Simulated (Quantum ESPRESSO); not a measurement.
# Band extrema and thermoelectric coefficients of KF (Carobbiite), part 4 of 5

How do electrons and holes move in KF (Carobbiite)? Find the band edges, their curvature and the transport coefficients against doping.

Quantum ESPRESSO 7.5; DFT PBE, scalar-relativistic, plane waves, PseudoDojo stringent norm-conserving pseudopotentials.

So far, gap on the ground-state mesh (eV): step 2 (a first look on a coarse mesh) 6.20; step 3 (relaxing cell and atoms, occupations fixed, SCF threshold …) 5.99. The relaxed cell has a = 5.415 Å (conventional setting).

## 6. Bands along a path

The levels are followed along a path through the zone.

A path through the symmetry points, for the eye.

bands.in

```
&control
  verbosity = 'high'
   calculation = 'bands'
   prefix = 'x'
   outdir = './tmp'
   pseudo_dir = './pseudo'
/
&system
  nbnd = 16
   ibrav = 0
   nat = 2
   ntyp = 2
   ecutwfc = 84.0
   occupations = 'fixed'
/
&electrons
  diago_full_acc = .true.
  diago_thr_init = 1.0d-9
   conv_thr = 1.0d-12
   mixing_beta = 0.7
   electron_maxstep = 100
/
ATOMIC_SPECIES
 K      39.0983  K.upf
 F      18.9984  F.upf
CELL_PARAMETERS angstrom
     0.000000000    2.707274737    2.707274737
     2.707274737    0.000000000    2.707274737
     2.707274737    2.707274737    0.000000000
ATOMIC_POSITIONS crystal
 K      0.000000000   0.000000000   0.000000000
 F      0.500000000   0.500000000   0.500000000
K_POINTS crystal
 50
   0.000000000  0.000000000  0.000000000 1
   0.062500000  0.000000000  0.062500000 1
   0.125000000  0.000000000  0.125000000 1
   0.187500000  0.000000000  0.187500000 1
   0.250000000  0.000000000  0.250000000 1
   0.312500000  0.000000000  0.312500000 1
   0.375000000  0.000000000  0.375000000 1
   0.437500000  0.000000000  0.437500000 1
      [... 42 more points cut here ...]
```

Run with:

```console
$ OMP_NUM_THREADS=1 mpirun -n 4 pw.x -nk 4 -in bands.in > bands.out
```

The program printed:

```text
[banner, memory and clock lines left out]
Program PWSCF v.7.5

     Atomic positions and unit cell read from directory:
     ./tmp/x.save/

     Message from routine setup:
     using ibrav=0 with symmetry is DISCOURAGED, use correct ibrav instead

     G-vector sticks info

     bravais-lattice index     =            0
     lattice parameter (alat)  =       7.2351  a.u.
     unit-cell volume          =     267.8080 (a.u.)^3
     number of atoms/cell      =            2
     number of atomic types    =            2
     number of electrons       =        16.00
     number of Kohn-Sham states=           16
     kinetic-energy cutoff     =      84.0000  Ry
     charge density cutoff     =     336.0000  Ry
     Exchange-correlation= PBE
                           (   1   4   3   4   0   0   0)

     celldm(1)=   7.235128  celldm(2)=   0.000000  celldm(3)=   0.000000
     celldm(4)=   0.000000  celldm(5)=   0.000000  celldm(6)=   0.000000

     crystal axes: (cart. coord. in units of alat)
               a(1) = (   0.000000   0.707107   0.707107 )
               a(2) = (   0.707107   0.000000   0.707107 )
               a(3) = (   0.707107   0.707107   0.000000 )

     reciprocal axes: (cart. coord. in units 2 pi/alat)
               b(1) = ( -0.707107  0.707107  0.707107 )
               b(2) = (  0.707107 -0.707107  0.707107 )
               b(3) = (  0.707107  0.707107 -0.707107 )

     PseudoPot. # 1 for K  read from file:
     ./pseudo/K.upf
     Pseudo is Norm-conserving + core correction, Zval =  9.0
     Using radial grid of 2222 points,  6 beta functions with:
                l(1) =   0
                l(2) =   0
                l(3) =   1
                l(4) =   1
                l(5) =   2
                l(6) =   2

     PseudoPot. # 2 for F  read from file:
     ./pseudo/F.upf
     Pseudo is Norm-conserving + core correction, Zval =  7.0
     Using radial grid of  832 points,  5 beta functions with:
                l(1) =   0
                l(2) =   0
                l(3) =   1
                l(4) =   1
                l(5) =   2

     atomic species   valence    mass     pseudopotential
     K                 9.00    39.09830     K ( 1.00)
     F                 7.00    18.99840     F ( 1.00)

     48 Sym. Ops., with inversion, found

   Cartesian axes

     site n.     atom                  positions (alat units)
         1        K      tau(   1) = (   0.0000000   0.0000000   0.0000000  )
         2        F      tau(   2) = (   0.7071068   0.7071068   0.7071068  )

   Crystallographic axes

     site n.     atom                  positions (cryst. coord.)
         1        K      tau(   1) = (  0.0000000  0.0000000  0.0000000  )
         2        F      tau(   2) = (  0.5000000  0.5000000  0.5000000  )

     number of k points=    50
                       cart. coord. in units 2pi/alat
        k(    1) = (   0.0000000   0.0000000   0.0000000), wk =   0.0400000
        k(    2) = (   0.0000000   0.0883883   0.0000000), wk =   0.0400000
        k(    3) = (   0.0000000   0.1767767   0.0000000), wk =   0.0400000
        k(    4) = (  -0.0000000   0.2651650   0.0000000), wk =   0.0400000
        k(    5) = (   0.0000000   0.3535534   0.0000000), wk =   0.0400000
        k(    6) = (   0.0000000   0.4419417  -0.0000000), wk =   0.0400000
        [...]

                       cryst. coord.
        k(    1) = (   0.0000000   0.0000000   0.0000000), wk =   0.0400000
        k(    2) = (   0.0625000   0.0000000   0.0625000), wk =   0.0400000
        k(    3) = (   0.1250000   0.0000000   0.1250000), wk =   0.0400000
        k(    4) = (   0.1875000   0.0000000   0.1875000), wk =   0.0400000
        k(    5) = (   0.2500000   0.0000000   0.2500000), wk =   0.0400000
        k(    6) = (   0.3125000   0.0000000   0.3125000), wk =   0.0400000
        [...]

     Dense  grid:    27941 G-vectors     FFT dimensions: (  45,  45,  45)

     Dynamical RAM for                 wfc:       0.85 MB

     Dynamical RAM for     wfc (w. buffer):       0.85 MB

     Dynamical RAM for           str. fact:       0.85 MB

     Dynamical RAM for           local pot:       0.00 MB

     Dynamical RAM for          nlocal pot:       1.65 MB

     Dynamical RAM for                qrad:       2.94 MB

     Dynamical RAM for          rho,v,vnew:       3.36 MB

     Dynamical RAM for           G-vectors:       1.81 MB

     Dynamical RAM for          h,s,v(r/c):       0.05 MB

     Dynamical RAM for          <psi|beta>:       0.01 MB

     Dynamical RAM for                 psi:       1.70 MB

     Dynamical RAM for                hpsi:       1.70 MB

     Dynamical RAM for      wfcinit/wfcrot:       1.71 MB

     The potential is recalculated from file :
     ./tmp/x.save/charge-density

     Starting wfcs are    9 randomized atomic wfcs +    7 random wfcs

     Band Structure Calculation
     Davidson diagonalization with overlap

     Computing kpt #:     1  of    13 on this pool

     Computing kpt #:     2  of    13 on this pool

     Computing kpt #:     3  of    13 on this pool

     Computing kpt #:     4  of    13 on this pool

     Computing kpt #:     5  of    13 on this pool

     Computing kpt #:     6  of    13 on this pool

     Computing kpt #:     7  of    13 on this pool

     Computing kpt #:     8  of    13 on this pool

     Computing kpt #:     9  of    13 on this pool

     Computing kpt #:    10  of    13 on this pool

     Computing kpt #:    11  of    13 on this pool

     Computing kpt #:    12  of    13 on this pool

     Computing kpt #:    13  of    13 on this pool

     ethr =  1.00E-09,  avg # of iterations = 33.5

     End of band structure calculation

          k = 0.0000 0.0000 0.0000 (  3479 PWs)   bands (ev):

   -24.9606 -17.3097  -8.2374  -8.2374  -8.2374   1.2685   1.2685   1.2685
     7.2625  11.8475  11.8475  11.8475  13.4248  13.4248  17.9082  24.9609

          k = 0.0000 0.0884 0.0000 (  3495 PWs)   bands (ev):

   -24.9567 -17.3130  -8.2444  -8.2444  -8.2405   1.2018   1.2634   1.2634
     7.4043  11.6985  11.9439  11.9439  13.4621  13.4688  18.1560  24.2731

          k = 0.0000 0.1768 0.0000 (  3511 PWs)   bands (ev):

   -24.9457 -17.3212  -8.2645  -8.2645  -8.2565   1.0458   1.2501   1.2501
     7.7932  11.3237  12.2233  12.2233  13.5692  13.5704  18.8123  23.1789

          k =-0.0000 0.2652 0.0000 (  3499 PWs)   bands (ev):

   -24.9295 -17.3300  -8.2997  -8.2945  -8.2945   0.8922   1.2338   1.2338
     8.3541  10.8564  12.6588  12.6588  13.6446  13.7394  19.6938  22.0377

     [... levels at further points cut ...]
          k = 0.0000 0.7071 0.0000 (  3490 PWs)   bands (ev):

   -24.8648 -17.3187  -8.7268  -8.4228  -8.4228   1.0428   1.2054   1.2054
     9.4626  11.3758  12.7712  14.5776  15.1166  15.1166  16.6154  18.2838

     XML data file, pseudopotentials, collected wavefunctions
```

The job ended after 12 s (4 MPI ranks of Arm Neoverse V1, shared host; peak memory 0.09 GiB; 46 s of CPU time).

Electronic bands along the path, in eV, zero at the Fermi or highest occupied level of the dense run; v1 is the highest filled band, c1 the lowest empty one:

```csv
point,v3,v2,v1,c1,c2,c3,c4
Γ,0.00,0.00,0.00,5.99,10.58,10.58,10.58
X,-0.23,-0.06,-0.06,8.19,10.11,11.50,13.31
U,-0.32,-0.20,-0.18,8.88,10.53,10.85,13.28
jump to K,-0.32,-0.20,-0.18,8.88,10.53,10.85,13.28
Γ,0.00,0.00,0.00,5.99,10.58,10.58,10.58
L,-0.74,-0.31,-0.31,8.92,10.33,11.86,11.86
W,-0.37,-0.17,-0.17,9.61,9.61,10.99,13.06
X,-0.23,-0.06,-0.06,8.19,10.11,11.50,13.31
```

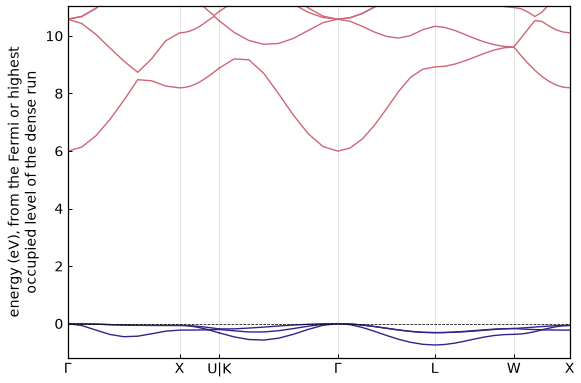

Electronic bands along the path; lines of filled and empty bands in two colours.

On this path the gap is direct, 5.99 eV, with the valence top at Γ and the conduction bottom at Γ.

## 7. Effective masses

Central differences along 13 directions give the curvature at each extremum. Two step lengths are used, which the caption names.

bands.in: that of step 6 with these lines changed.

```diff
@@ -33,11 +33,11 @@
 K_POINTS crystal
- 50
+ 159
    0.000000000  0.000000000  0.000000000 1
-   0.062500000  0.000000000  0.062500000 1
-   0.125000000  0.000000000  0.125000000 1
-   0.187500000  0.000000000  0.187500000 1
-   0.250000000  0.000000000  0.250000000 1
-   0.312500000  0.000000000  0.312500000 1
-   0.375000000  0.000000000  0.375000000 1
-   0.437500000  0.000000000  0.437500000 1
-      [... 42 more points cut here ...]
+   0.000000000  0.003447009  0.003447009 1
+   0.003447009  0.000000000  0.003447009 1
+   0.003447009  0.003447009  0.000000000 1
+   0.002437404  0.002437404  0.004874807 1
+  -0.002437404  0.002437404  0.000000000 1
+   0.002437404  0.004874807  0.002437404 1
+  -0.002437404  0.000000000  0.002437404 1
+      [... 151 more points cut here ...]
```

The program printed:

```text
[banner, memory and clock lines left out]
Program PWSCF v.7.5

     Atomic positions and unit cell read from directory:
     ./tmp/x.save/

     Message from routine setup:
     using ibrav=0 with symmetry is DISCOURAGED, use correct ibrav instead

     G-vector sticks info

     bravais-lattice index     =            0
     lattice parameter (alat)  =       7.2351  a.u.
     unit-cell volume          =     267.8080 (a.u.)^3
     number of atoms/cell      =            2
     number of atomic types    =            2
     number of electrons       =        16.00
     number of Kohn-Sham states=           16
     kinetic-energy cutoff     =      84.0000  Ry
     charge density cutoff     =     336.0000  Ry
     Exchange-correlation= PBE
                           (   1   4   3   4   0   0   0)

     celldm(1)=   7.235128  celldm(2)=   0.000000  celldm(3)=   0.000000
     celldm(4)=   0.000000  celldm(5)=   0.000000  celldm(6)=   0.000000

     crystal axes: (cart. coord. in units of alat)
               a(1) = (   0.000000   0.707107   0.707107 )
               a(2) = (   0.707107   0.000000   0.707107 )
               a(3) = (   0.707107   0.707107   0.000000 )

     reciprocal axes: (cart. coord. in units 2 pi/alat)
               b(1) = ( -0.707107  0.707107  0.707107 )
               b(2) = (  0.707107 -0.707107  0.707107 )
               b(3) = (  0.707107  0.707107 -0.707107 )

     PseudoPot. # 1 for K  read from file:
     ./pseudo/K.upf
     Pseudo is Norm-conserving + core correction, Zval =  9.0
     Using radial grid of 2222 points,  6 beta functions with:
                l(1) =   0
                l(2) =   0
                l(3) =   1
                l(4) =   1
                l(5) =   2
                l(6) =   2

     PseudoPot. # 2 for F  read from file:
     ./pseudo/F.upf
     Pseudo is Norm-conserving + core correction, Zval =  7.0
     Using radial grid of  832 points,  5 beta functions with:
                l(1) =   0
                l(2) =   0
                l(3) =   1
                l(4) =   1
                l(5) =   2

     atomic species   valence    mass     pseudopotential
     K                 9.00    39.09830     K ( 1.00)
     F                 7.00    18.99840     F ( 1.00)

     48 Sym. Ops., with inversion, found

   Cartesian axes

     site n.     atom                  positions (alat units)
         1        K      tau(   1) = (   0.0000000   0.0000000   0.0000000  )
         2        F      tau(   2) = (   0.7071068   0.7071068   0.7071068  )

   Crystallographic axes

     site n.     atom                  positions (cryst. coord.)
         1        K      tau(   1) = (  0.0000000  0.0000000  0.0000000  )
         2        F      tau(   2) = (  0.5000000  0.5000000  0.5000000  )

     number of k points=   159
                       cart. coord. in units 2pi/alat
        k(    1) = (   0.0000000   0.0000000   0.0000000), wk =   0.0125786
        k(    2) = (   0.0048748   0.0000000  -0.0000000), wk =   0.0125786
        k(    3) = (   0.0000000   0.0048748  -0.0000000), wk =   0.0125786
        k(    4) = (  -0.0000000   0.0000000   0.0048748), wk =   0.0125786
        k(    5) = (   0.0034470   0.0034470   0.0000000), wk =   0.0125786
        k(    6) = (   0.0034470  -0.0034470  -0.0000000), wk =   0.0125786
        [...]

                       cryst. coord.
        k(    1) = (   0.0000000   0.0000000   0.0000000), wk =   0.0125786
        k(    2) = (   0.0000000   0.0034470   0.0034470), wk =   0.0125786
        k(    3) = (   0.0034470   0.0000000   0.0034470), wk =   0.0125786
        k(    4) = (   0.0034470   0.0034470   0.0000000), wk =   0.0125786
        k(    5) = (   0.0024374   0.0024374   0.0048748), wk =   0.0125786
        k(    6) = (  -0.0024374   0.0024374  -0.0000000), wk =   0.0125786
        [...]

     Dense  grid:    27941 G-vectors     FFT dimensions: (  45,  45,  45)

     Dynamical RAM for                 wfc:       0.85 MB

     Dynamical RAM for     wfc (w. buffer):       0.85 MB

     Dynamical RAM for           str. fact:       0.85 MB

     Dynamical RAM for           local pot:       0.00 MB

     Dynamical RAM for          nlocal pot:       1.65 MB

     Dynamical RAM for                qrad:       2.94 MB

     Dynamical RAM for          rho,v,vnew:       3.36 MB

     Dynamical RAM for           G-vectors:       1.81 MB

     Dynamical RAM for          h,s,v(r/c):       0.05 MB

     Dynamical RAM for          <psi|beta>:       0.01 MB

     Dynamical RAM for                 psi:       1.70 MB

     Dynamical RAM for                hpsi:       1.70 MB

     Dynamical RAM for      wfcinit/wfcrot:       1.71 MB

     The potential is recalculated from file :
     ./tmp/x.save/charge-density

     Starting wfcs are    9 randomized atomic wfcs +    7 random wfcs

     Band Structure Calculation
     Davidson diagonalization with overlap

     Computing kpt #:     1  of    40 on this pool

     Computing kpt #:     2  of    40 on this pool

     Computing kpt #:     3  of    40 on this pool

     Computing kpt #:     4  of    40 on this pool

     Computing kpt #:     5  of    40 on this pool

     Computing kpt #:     6  of    40 on this pool
     c_bands:  1 eigenvalues not converged

     Computing kpt #:     7  of    40 on this pool

     Computing kpt #:     8  of    40 on this pool

     Computing kpt #:     9  of    40 on this pool

     Computing kpt #:    10  of    40 on this pool
     c_bands:  1 eigenvalues not converged

     Computing kpt #:    11  of    40 on this pool

     Computing kpt #:    12  of    40 on this pool

     Computing kpt #:    13  of    40 on this pool

     Computing kpt #:    14  of    40 on this pool

     Computing kpt #:    15  of    40 on this pool

     Computing kpt #:    16  of    40 on this pool

[...]
c_bands:  1 eigenvalues not converged

[...]
c_bands:  1 eigenvalues not converged

[...]
c_bands:  1 eigenvalues not converged

[...]
Computing kpt #:    33  of    40 on this pool

     Computing kpt #:    34  of    40 on this pool

     Computing kpt #:    35  of    40 on this pool

     Computing kpt #:    36  of    40 on this pool

     Computing kpt #:    37  of    40 on this pool

     Computing kpt #:    38  of    40 on this pool

     Computing kpt #:    39  of    40 on this pool

     Computing kpt #:    40  of    40 on this pool

     ethr =  1.00E-09,  avg # of iterations = 62.3

     End of band structure calculation

          k = 0.0000 0.0000 0.0000 (  3479 PWs)   bands (ev):

   -24.9606 -17.3097  -8.2374  -8.2374  -8.2374   1.2685   1.2685   1.2685
     7.2625  11.8475  11.8475  11.8475  13.4248  13.4248  17.9082  24.9609

          k = 0.0049 0.0000-0.0000 (  3479 PWs)   bands (ev):

   -24.9606 -17.3097  -8.2374  -8.2374  -8.2374   1.2683   1.2685   1.2685
     7.2630  11.8470  11.8478  11.8478  13.4249  13.4250  17.9089  24.9536

          k = 0.0000 0.0049-0.0000 (  3479 PWs)   bands (ev):

   -24.9606 -17.3097  -8.2374  -8.2374  -8.2374   1.2683   1.2685   1.2685
     7.2630  11.8470  11.8478  11.8478  13.4249  13.4250  17.9089  24.9536

          k =-0.0000 0.0000 0.0049 (  3479 PWs)   bands (ev):

   -24.9606 -17.3097  -8.2374  -8.2374  -8.2374   1.2683   1.2685   1.2685
     7.2630  11.8470  11.8478  11.8478  13.4249  13.4250  17.9089  24.9536

     [... levels at further points cut ...]
          k =-0.6790-0.0281-0.0281 (  3472 PWs)   bands (ev):

   -24.8650 -17.3196  -8.7211  -8.4229  -8.4205   1.0392   1.1972   1.2016
     9.4899  11.3673  12.7436  14.5712  15.0824  15.1490  16.6083  18.3079

     XML data file, pseudopotentials, collected wavefunctions
```

Wall time 40 s (4 MPI ranks); peak memory 0.09 GiB.

Numbers from this step:

| Quantity | Value |
| --- | --- |
| gap | 5.994 eV |
| least direct gap at the extrema | 5.994 eV |

Principal masses from central differences at 0.008 and 0.03 1/Å; none where several bands meet, where no mass tensor could be fitted or where the gap at the point is too small for a parabola; 0.04 and 0.08 1/Å away from Γ, extrapolated to zero step, since the plane-wave count jumps with k. Band extrema:

```csv
band,point,k1,k2,k3,valleys in the zone,degeneracy,E - E_VBM (eV),direct gap there (eV),m1 (m_e),m2 (m_e),m3 (m_e),DOS mass of one valley (m_e),conductivity mass (m_e),non-parabolicity (1/eV)
conduction,Γ,0,0,0,1,1,5.994,5.994,0.552,0.552,0.552,0.552,0.552,-
valence,Γ,0,0,0,1,3,0,5.994,-,-,-,-,-,-
valence,X,0,-0.5,-0.5,3,2,-0.0631,8.257,-,-,-,-,-,-
```

Cartesian directions of the cell. Directional masses, by row:

```csv
band,point,branch from the edge,offset from the edge (eV),m along 100 (m_e),m along 010 (m_e),m along 001 (m_e),m along 110 (m_e),m along 101 (m_e),m along 011 (m_e),m along 111 (m_e)
conduction,Γ,1,0,0.552,0.552,0.552,0.552,0.552,0.552,0.552
valence,Γ,1,0,15.2,15.2,15.2,15.2,15.2,15.2,4.78
valence,Γ,2,0,15.2,15.2,15.2,3.56,3.56,3.56,4.78
valence,Γ,3,0,1.13,1.13,1.13,1.49,1.49,1.49,1.67
valence,X,1,0,-,7.32,7.32,14.5,14.5,4.23,6.33
valence,X,2,0,-,1.64,1.64,3.26,3.26,1.95,2.93
```

Band alignment, in eV, zero at the valence-band maximum:

```csv
,energy (eV)
conduction Γ,5.99
valence Γ,0.00
valence Γ,0.00
valence Γ,0.00
valence X,-0.06
valence X,-0.06
```

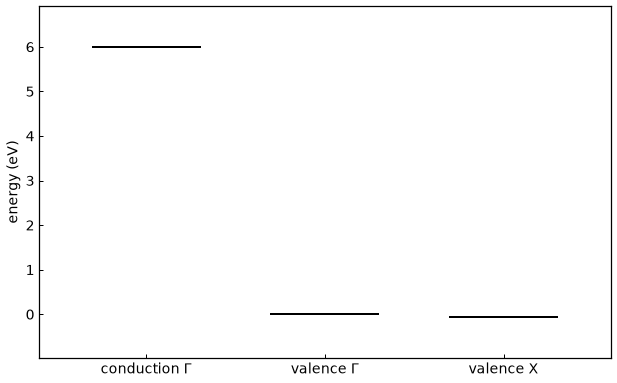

Band alignment.

The refined gap is 5.994 eV, within a few meV of the value on the ground-state mesh. The valence top is threefold here, which spin–orbit coupling would split.

[end of part 4 of 5]

[Launcher and loader lines and one remark on files are left out of these logs.]

[Logs are printed without paths, hosts, clocks, repeated set-up lines and the standing remarks that a program may print on its own settings, such as how far it seeks lower states.]

[Hosts, paths, dates, database ids (printed as entryN), source tags and the programs' standing remarks are cut or masked in the printed files.]
